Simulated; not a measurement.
# Se_O (+1) in a 54-atom cell of MgO (Fm-3m), part 2 of 2

Aim: the structure, spin and electronic states of Se_O in MgO (Fm-3m) with charge +1. The model is a cell of 54 host atoms with 1 O taken out and 1 Se put in.

Plane-wave PAW DFT, r2SCAN; relaxation and single points of a defect supercell at fixed charge in a uniform background.

So far: Starting point; Relaxation, r2SCAN.

### Step 2. Relaxation, r2SCAN (continued)

Level of this step: plane-wave PAW DFT, r2SCAN; relaxation of all atoms of a defect supercell at fixed charge in a uniform background; PAW set soft_1.

Relaxation path:

```tsv
step	energy less that of the first step (eV)	largest force component (eV/Å)
1	0.0000	8.2705
2	-4.2633	2.1268
3	-4.5596	1.0347
4	-5.0581	0.1425
5	-5.0727	0.0527
6	-5.0755	0.0256
7	-5.0760	0.0100
```

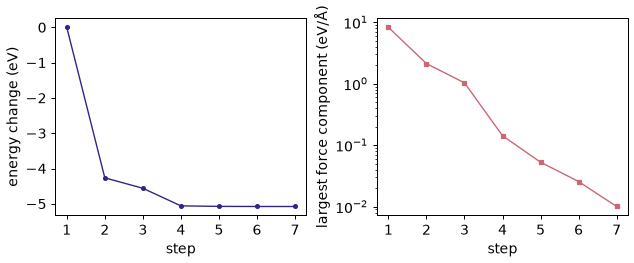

Energy and largest force along the relaxation.

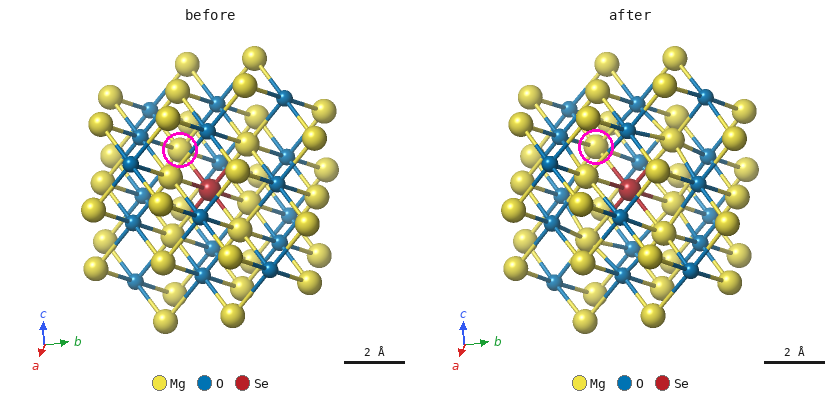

Before and after: the atoms that start within 5 Å of the centre. Mg29, which moves most, is ringed if it is among them.

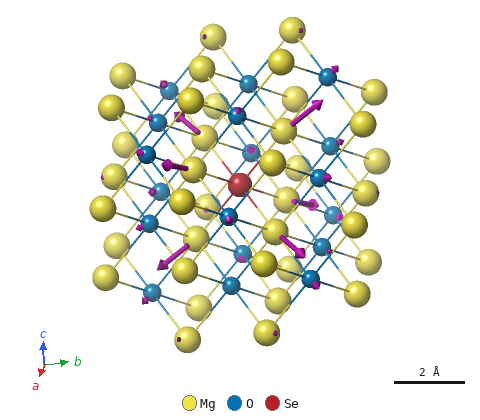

Displacements in the relaxation from the typed sites near the centre, exaggerated, the mean shift taken out; the longest in the cell stands for 0.25 Å.

The atoms that moved most (Å, from the sites as typed, ahead of the random displacement, the mean shift of all atoms taken out):

```tsv
atom	dx	dy	dz	length
Mg29	-0.050	-0.019	-0.240	0.246
Mg51	0.048	0.018	0.239	0.245
Mg35	0.234	-0.013	0.050	0.240
Mg45	-0.233	0.013	-0.049	0.238
Mg47	-0.011	0.224	0.021	0.225
Mg33	0.010	-0.224	-0.020	0.225
O6	-0.003	-0.002	-0.053	0.053
O50	0.003	0.002	0.053	0.053
```

The largest force component ends at 0.0100 eV/Å, within the tolerance of 0.02 eV/Å. The energy fell by 5.08 eV, counted from the randomly displaced start.

Neighbours of Se28 at the end:

```tsv
atom	distance (Å)
Mg47	2.328
Mg33	2.328
Mg35	2.337
Mg45	2.338
Mg29	2.343
Mg51	2.345
O12	2.968
O44	2.972
O24	2.997
O32	2.999
O30	3.002
O26	3.003
O10	3.016
O46	3.017
O16	3.018
O40	3.018
```

### Step 3. Single point

Defect states can disperse in a cell of this size, so the energy is taken again at a 2×2×2 shifted mesh, on the relaxed structure. This run also reports how far each state near the gap is spread, and the spin density at the nuclei.

The sampling is now a 2×2×2 shifted mesh.

The input, qp1_M1.point/input.yaml:

```yaml
crystal:
  checkpoint: "../qp1_M1.relax.run"
  host: checkpoint
total_charge: 1
basis:
  ecutwfc: 500
  xc_grid: 2
hamiltonian:
  xc: r2scan
  pseudopotentials: { kind: paw, paw: { folder: soft_1 } }
kpoints:
  mp_grid: { grid: [2, 2, 2], shift: [0.5, 0.5, 0.5] }
magnetization:
  spin_polarized: true
  initial_magnetization: 1
  spin_locking: { lock_magnetization: hard }
scf:
  occupations: { method: fermi_dirac, width: 0.01 }
  max_iter: 100
output:
  forces: true
  eigenvalues: true
  charged_corrections:
    epsilon: 3.24
    static_epsilon: 10.37
    defect_position: [0.5, 0.5, 0.5]
  eigenstates: { localisation: true }
  populations: true
  efg: {}
checkpoint:
  read: "../qp1_M1.relax.run"
  write: "../qp1_M1.point.run"
  compress: false
  write_wavefunctions: false
  write_every: 100000
```

Launch:

```sh
> dft run input.yaml --threads 4 --pin off --max-ram 7536MiB --backend cpu --events-out ev --progress --plain --runs-dir out
```

Numbers of over 12 decimals in the logs are rounded to 6 here.

Log:

```text
[...]
crystal.checkpoint: the structure is that of <dir>, a `relax` run, at its step 7: its result, under r2scan at a charge of 1 e; 54 atoms read, 0 with a starting moment; crystal.structure_sha256 for this input is
[...]
Crystal: 54 atoms, lattice volume = 502.776 Å³
Basis set: ecut = 500 eV, 12675 PW (Γ), exchange–correlation on 144×144×144 points (8 copies of the dense FFT grid, shifted against one another)
Bands: 275, of which v1, the nominal top of the filled ones, is band 221 counted from 1 (220 counted from 0)
Symmetry: 1 space group operations
[...]
k-points: 4 of 8 (time reversal used)
[...]
Stability of the state it starts from, as read at its close in the collinear treatment: not read, because the mixer in use, unlike msr1, does not test its closes by its own steps (another_mixer); its run was given moments
Starting moments: Σ|m| = 1 μB on 54 of 54 sites; this step starts from the density that it was given
[...]
SCF iter  14: F=-72367.842740 eV  HF=-72367.842740 eV  |F-HF|=9.60e-10  |Δ(HF+E_count)|=   6.26e-9  Δρ=5.16e-7 (↑5.16e-7 ↓5.08e-7)  dr2=2.22e-9  dr2_τ=3.90e-11  dr2_m=5.90e-11  M=1.000 μB ∫|m|=1.126 μB  ethr=2.72e-12  ⟨swp⟩=3.6  Hψ=6141  notcnv=0
SCF 1 converged in 14 iterations: F = -72367.842740 eV  dr2 = 2.22e-9
[...]
this state was not tested for a lower state beside it, because the mixer in use, unlike msr1, does not test its closes by its own steps (another_mixer; see scf.mixing.algorithm and scf.lower_state_search)
SCF converged after 14 iterations
Magnetization: 1.0000 μB (221.0000 up, 220.0000 down)
Absolute magnetization: 1.1151 μB (∫|ρ↑−ρ↓|, with the PAW one-centre terms)
[...]
Per-site moments (μB) at R_I (Å): [(-2.145091066124464e-5, 0.845851), (0.00378614, 0.860816), (1.960227154823292e-5, 0.851924), [... 51 left out ...]
Free energy (F): -72367.842740 eV
[...]
Internal energy: -72367.842352 eV  (E = F + TS)
E sigma→0 (E₀):  -72367.842546 eV
Entropy (-TS):   -0.000388 eV (-0.007 meV/atom)
Fermi energy:    8.722645 (↑ 11.430606, ↓ 8.722645) eV
[...]
--- Forces (eV/Å), atoms counted from 1 ---
  atom   1  Mg     0.00037317     0.00026823    -0.00129018
  atom   2  O     -0.02688635     0.09220128    -0.06675278
  [... 9 atoms left out ...]
  atom  12  O      0.13412366    -0.01806460    -0.10911952
  [... 15 atoms left out ...]
  atom  28  Se    -0.00920663    -0.00662577     0.00816610
  atom  29  Mg     0.19591797    -0.04474588     0.13543027
  [... 2 atoms left out ...]
  atom  32  O      0.06269156    -0.02785148    -0.06027590
  atom  33  Mg    -0.11978508    -0.07256514    -0.04073218
  [... 1 atom left out ...]
  atom  35  Mg    -0.07773707     0.13315958    -0.19608933
  [... 8 atoms left out ...]
  atom  44  O     -0.13710120     0.01707397     0.10880364
  atom  45  Mg     0.07882434    -0.13431591     0.19344551
  [... 1 atom left out ...]
  atom  47  Mg     0.12065768     0.07652796     0.03510438
  [... 3 atoms left out ...]
  atom  51  Mg    -0.18756817     0.05126081    -0.13573469
  [... 3 atoms left out ...]
  max |Σ_I F_I| component: 3.62e-2 eV/Å
--- PAW observables at the nuclei: V_zz in 10²¹ V/m², potentials from the cell's mean, atoms counted from 1 ---
  [... 22 lines on atoms farther from the defect left out ...]
  atom  12  O  V_zz =    +1.883132   η = 0.8792   by run symmetry: allowed
            electrostatic potential = -624.530273 V   contact ρ = 2154.191796 e/Å³   contact ρ_s (e/Å³): all electrons +0.160398, valence +0.336249
  [... 30 lines on atoms farther from the defect left out ...]
  atom  28  Se V_zz =   +24.645266   η = 0.8095   by run symmetry: allowed
[...]
atom  29  Mg V_zz =    -1.723485   η = 0.0589   by run symmetry: allowed
[...]
atom  32  O  V_zz =    -1.332963   η = 0.8182   by run symmetry: allowed
[...]
atom  33  Mg V_zz =    -1.873665   η = 0.0287   by run symmetry: allowed
[...]
atom  35  Mg V_zz =    -1.809348   η = 0.0482   by run symmetry: allowed
[...]
atom  44  O  V_zz =    +1.870699   η = 0.8803   by run symmetry: allowed
[...]
atom  45  Mg V_zz =    -1.793882   η = 0.0416   by run symmetry: allowed
[...]
atom  47  Mg V_zz =    -1.877422   η = 0.0279   by run symmetry: allowed
[...]
atom  51  Mg V_zz =    -1.708590   η = 0.0588   by run symmetry: allowed
[...]
--- Charged-cell corrections in eV (Makov–Payne, q = +1.000 e, ε = 3.240 of the electrons, 10.370 with the ions) ---
[...]
E_corr1          = +0.807157  (monopole, q²α_M/2εL)
  F Makov-Payne    = n/a  (the rows are of the electrons' constant alone; dft place-levels tells what screens the charge)
[...]
--- Band table (eV; the first three rows and the last of 8) ---
[...]
[... further k-points left out ...]
--- Löwdin populations: 54 sites ---
  site symbol       q [e]    m [muB]
     0     Mg      8.4178    -0.0001
     1      O      7.4171     0.0042
  [... 9 atoms left out ...]
    11      O      7.3595     0.1040
  [... 15 atoms left out ...]
    27     Se     17.0299     0.4645
    28     Mg      8.4338    -0.0026
  [... 2 atoms left out ...]
    31      O      7.3735     0.0847
    32     Mg      8.4351    -0.0025
  [... 1 atom left out ...]
    34     Mg      8.4341    -0.0025
  [... 8 atoms left out ...]
    43      O      7.3599     0.1032
    44     Mg      8.4341    -0.0025
  [... 1 atom left out ...]
    46     Mg      8.4351    -0.0025
  [... 3 atoms left out ...]
    50     Mg      8.4338    -0.0026
  [... 3 atoms left out ...]
  spilling = 0.008215 (of n_electrons = 441.000000)
```

The job ended after 3.5 min (4 threads of Arm Neoverse V1, shared host; peak memory 4 GiB).

Under r2SCAN at a 2×2×2 shifted mesh the largest force component on this structure is 0.20 eV/Å, so it isn't at rest in these settings.

From eigenstates.tsv, first k-point; energies on the run's zero. The participation number counts the atoms that a state is spread over, of 54; bands count from 0.

```tsv
spin	band	energy (eV)	occupation	participation	largest share on	share
down	213	7.617	1.00	17.6	O16	0.09
down	214	7.686	1.00	20.1	O54	0.09
down	215	7.694	1.00	19.3	O2	0.10
down	216	7.879	1.00	22.0	O48	0.08
down	217	7.882	1.00	24.7	O8	0.06
down	218	8.466	1.00	6.0	Se28	0.36
down	219	8.765	0.01	6.3	Se28	0.34
down	220	9.002	0.00	5.5	Se28	0.37
down	221	14.384	0.00	53.2	O14	0.02
down	222	16.200	0.00	52.9	O2	0.03
down	223	16.689	0.00	47.9	Se28	0.04
up	215	7.649	1.00	20.9	O2	0.09
up	216	7.832	1.00	23.2	O48	0.07
up	217	7.851	1.00	23.7	O8	0.07
up	218	8.341	1.00	6.2	Se28	0.35
up	219	8.412	1.00	7.7	Se28	0.29
up	220	8.493	1.00	7.1	Se28	0.31
up	221	14.368	0.00	53.2	O14	0.02
up	222	16.186	0.00	52.8	O2	0.03
up	223	16.675	0.00	47.4	Se28	0.04
up	224	16.702	0.00	41.6	Se28	0.06
up	225	16.705	0.00	40.7	Se28	0.06
```

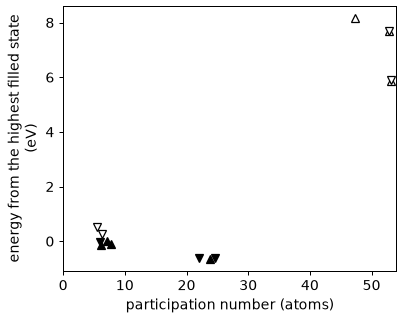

States next to the filling edge at the first k-point: energy against spread. Filled marks are occupied, open marks empty; triangles up and down are the spins.

Löwdin populations of the atoms near the centre, and their excess over far atoms of the same element, which can also hold differences between inequivalent host sites (the log counts sites from 0):

```tsv
atom	distance from the centre (Å)	electrons	excess
Se28	0.01	17.030	-
Mg33	2.32	8.435	0.004
Mg35	2.33	8.434	0.003
Mg47	2.33	8.435	0.004
Mg51	2.34	8.434	0.002
Mg45	2.34	8.434	0.003
Mg29	2.35	8.434	0.002
O12	2.97	7.359	-0.063
```

The largest moments in the atoms' spheres: Se28 0.26, O12 0.10, O44 0.10, O24 0.08, O32 0.08, O16 0.04 μB.

Contact couplings A = (2/3) μ0 ge μB gN μN ρs / (2S h), for each element's most abundant magnetic isotope:

```tsv
atom	isotope	distance from the centre (Å)	contact spin density (e/Å³)	A (MHz)
Se28	77Se	0.01	0.713	90.5
O12	17O	2.97	0.160	-14.4
O44	17O	2.97	0.159	-14.3
O24	17O	3.00	0.120	-10.8
O32	17O	2.99	0.119	-10.7
O26	17O	3.00	0.0471	-4.2
O30	17O	3.00	0.0471	-4.2
O40	17O	3.03	0.0442	-4.0
O16	17O	3.01	0.0441	-4.0
Mg13	25Mg	4.70	-0.0282	1.1
```

From the caveats of place-levels on the r2SCAN run of this state at a 2×2×2 shifted mesh, each cut to its opening words:

- charge +1 (1 μB): it parts from the run at its places by a charge that spreads by about 1.7 Å along one vector (1.3 Å or more is wide), by its potential at epsilon 3.24, taken [...]
- charge +1 (1 μB): its alignment with the host at atomic sites is doubtful: the cell is too small to show whether the defect's potential has decayed: take a larger one
- charge +1 (1 μB): the host's ions (past the first shell or, of a walk that freed a part, those that it held) aren't shown at rest: they stand up to 0.053 Å off their sites, 0.92 [...]
- charge +1 (1 μB): flagged: stability check not made

### Step 4. Results

```yaml
charge: +1
total_moment: 1.00 μB, locked in the input
energy_gained_in_the_first_finished_relaxation_of_this_state_as_set_up: 5.08 eV, from the randomly displaced start
largest_displacement_from_the_ideal_sites: 0.25 Å
neighbours_of_se28: Mg 2.33, Mg 2.33, Mg 2.34, Mg 2.34, Mg 2.34, Mg 2.34 Å
correction_by_place_levels_image_charge_and_alignment_r2scan: 0.65 eV
move_of_se28_off_its_site: 0.00 Å
states_at_the_filling_edge: highest filled above lowest empty
largest_moment_in_an_atom_s_sphere: 0.26 μB on Se28
```

**Reading.** At charge +1 the cell relaxes by 5.08 eV from its start (a figure that depends in part on that start) in its first finished relaxation; after the last one (r2SCAN) atoms stand up to 0.25 Å from the ideal sites. place-levels (r2SCAN) holds charge +1 at 1 μB, and puts (+1/0) at 0.52 eV above the valence top, with a gap of 5.68 eV. The energy fell by 5.076 eV from the randomly displaced start; against the sites as typed, Mg29 ends farthest off, by 0.25 Å, once the mean shift is taken out. Against a neutral run at the same places, place-levels reads the difference in charge as wide (1.67 Å where it is widest against the cell, wide from 1.26 Å); the carrier so read can be that of either run. Under r2SCAN at a 2×2×2 shifted mesh, the highest filled level lies above the lowest empty one, over k-points or spin channels, under a smearing of 0.01 eV. Limits: the images are only 8.9 Å apart; r2SCAN makes the gap too small and tends to spread out bound carriers; force components of up to 0.20 eV/Å remain in a run at the final settings.

[Logs are printed without paths, hosts, clocks, repeated set-up lines and the standing remarks that a program may print on its own settings, such as how far it seeks lower states.]

[Hosts, paths, dates, database ids (printed as entryN), source tags and the programs' standing remarks are cut or masked in the printed files.]

[A defect's name tells the site on which it was built; relaxed atoms can leave that site.]

[For some hosts the program warned that the k-mesh of the response run may be too coarse for force constants and the static dielectric constant; such warnings are not shown here.]
